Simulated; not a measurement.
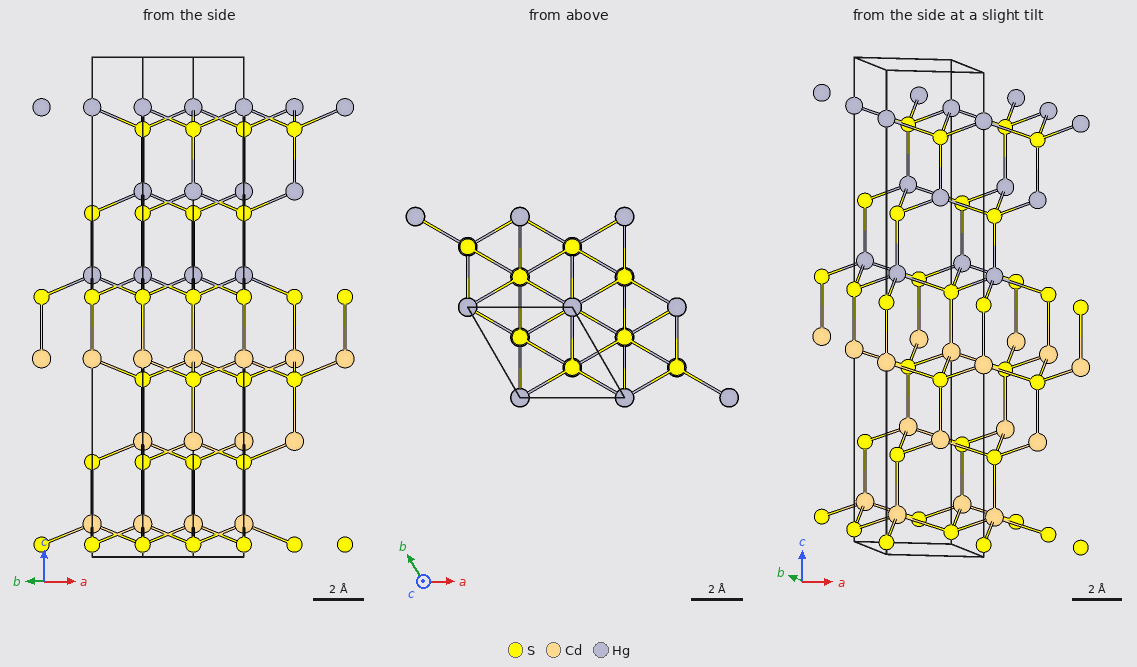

A ball-and-stick picture of a periodic stack of two materials, seen from the side, from above and from the side at a slight tilt; the box is the simulation cell in a reduced setting, and 2×2 cells are drawn in the plane (a layer on the cell's face shows at both ends).

Question: What are the two materials, and along which planes are they stacked?

Answer: CdS (1 1 1) (F-43m, 6 atoms) and HgS (1 1 1) (F-43m, 6 atoms).

Question: Give the in-plane cell and the period of the stack.

Answer: The in-plane vectors are 4.12 and 4.12 Å long, those of CdS, to which HgS is strained; the stack repeats after 20.3 Å.

The atoms and the stacking vector were relaxed with the program, DFT PBEsol, scalar-relativistic, plane waves, PAW, the in-plane cell held. The two parents, named as they started, are listed structures, not always the stable forms, and thin layers can change their stacking on relaxation.

The PBEsol cell relaxation behind this (12 atoms in its input) took 6.7 min (wall time) on one thread (processor not recorded). The program was a development build.
